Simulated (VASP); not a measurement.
# Electronic density of states of BaTiO₃

BaTiO₃ in the tetragonal space group P4mm, a = 3.968 Å and c = 4.068 Å. A PBEsol calculation by VASP (8 × 8 × 8 k-points). The curves are smoothed (Gaussian, σ = 0.1 eV). Projections count the spheres around the atoms, so they don't add up to the total; percentages are shares of the projected part. Zero is the top of the valence band.

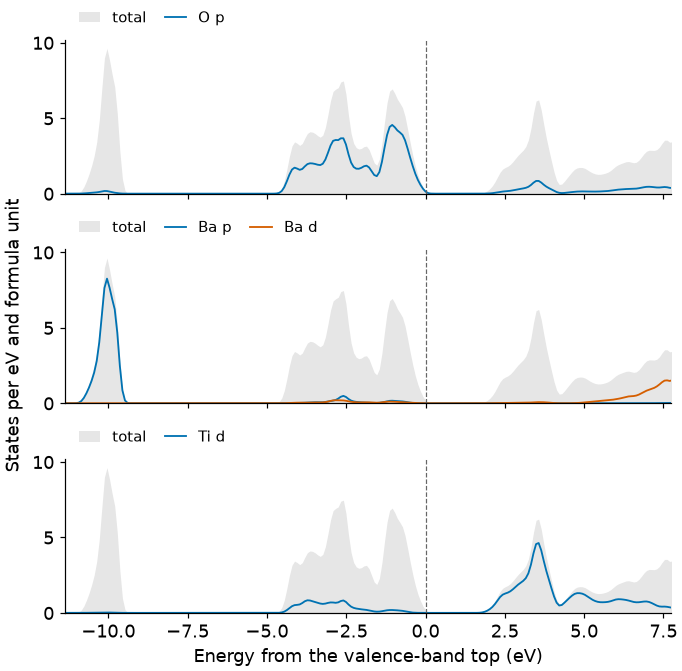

The uppermost 1 eV of the filled states is nearly all O p (92 %). Above the gap of 1.8 eV, the first 1.5 eV of empty states are mostly Ti d (86 %) with O p (12 %). The filled states in the plot form two groups, 5.1 eV from each other: 18 electrons per formula unit between −4.5 and 0.0 eV (O p leads) and 6 electrons per formula unit between −10.8 and −9.6 eV (Ba p leads). The tallest filled peak in the plot stands near −10.0 eV and is almost purely Ba p (95 %).

PBEsol as a rule gives too small a gap.

Cost of the run (VASP, SCF and DOS, PBEsol, BaTiO3, 5 atoms, k-mesh 8×8×8, cutoff 520 eV): 36 s of wall time on 4 MPI ranks of Intel Xeon Platinum 8259CL at 2.50GHz (Skylake/Cascade Lake), shared host.
